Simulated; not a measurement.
System: Re, space group P6_3/mmc (No. 194).

Starting cell:
```yaml
crystal:
  lattice:
    - [2.76639, 0.00000, 0.00000]
    - [-1.38319, 2.39576, 0.00000]
    - [0.00000, 0.00000, 8.93885]
  atoms:
    - { symbol: Re, position: [0.66667, 0.33333, 0.75000] }
    - { symbol: Re, position: [0.00000, 0.00000, 0.50000] }
    - { symbol: Re, position: [0.33333, 0.66667, 0.25000] }
    - { symbol: Re, position: [0.00000, 0.00000, 0.00000] }
```

Computed with an electronic-structure code: all-electron LAPW DFT, no spin polarisation; energies at scaled volumes of the given cell, shape and fractions fixed, counted from the fit's minimum, third-order Birch-Murnaghan fit. Level: LDA.

```csv
setting,value
k mesh,11×11×3
occupations,Fermi–Dirac
smearing width,0.05 eV
potentials,"all electron LAPW, scalar relativistic"
program settings,basis error eV/atom 0.002
```

Describe the result: the energy and pressure against volume. The volume takes the values 13.92, 14.22, 14.51, 14.81, 15.11, 15.40, 15.70 Å³/atom.

A third-order Birch–Murnaghan fit gives V0 = 14.32 Å³/atom, B0 = 402 GPa and B′ = 4.4. The energy is 15 meV/atom at volume 13.92 Å³/atom and 140 meV/atom at 15.70 Å³/atom; the lowest computed point is at volume 14.22 Å³/atom (1 meV/atom), and no other minimum shows. The pressure falls from 12.20 GPa at volume 13.92 Å³/atom to −30.13 GPa at 15.70 Å³/atom, and changes sign near 14.33 Å³/atom.

```json
{"volume (Å³/atom)": "13.92", "energy (meV/atom)": "15", "pressure (GPa)": "12.20"}
{"volume (Å³/atom)": "14.22", "energy (meV/atom)": "1", "pressure (GPa)": "3.06"}
{"volume (Å³/atom)": "14.51", "energy (meV/atom)": "3", "pressure (GPa)": "-5.13"}
{"volume (Å³/atom)": "14.81", "energy (meV/atom)": "19", "pressure (GPa)": "-12.46"}
{"volume (Å³/atom)": "15.11", "energy (meV/atom)": "49", "pressure (GPa)": "-19.03"}
{"volume (Å³/atom)": "15.40", "energy (meV/atom)": "89", "pressure (GPa)": "-24.90"}
{"volume (Å³/atom)": "15.70", "energy (meV/atom)": "140", "pressure (GPa)": "-30.13"}
```

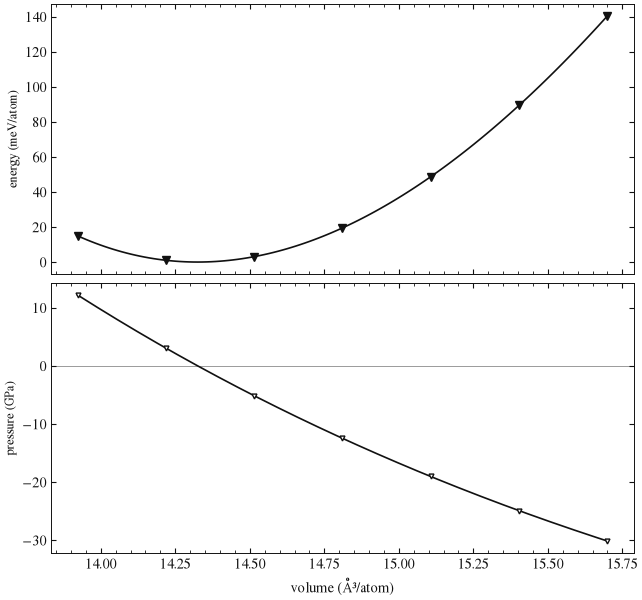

Limits of the calculation: shape and atomic fractions are frozen while scaling, which makes layered, chain and framework solids too stiff.

Timing: the LDA equation of state behind this (4 atoms in its input) took 3.1 min of wall time on 2 threads of Arm Neoverse V2. The host was shared with other jobs. The program was a development build.
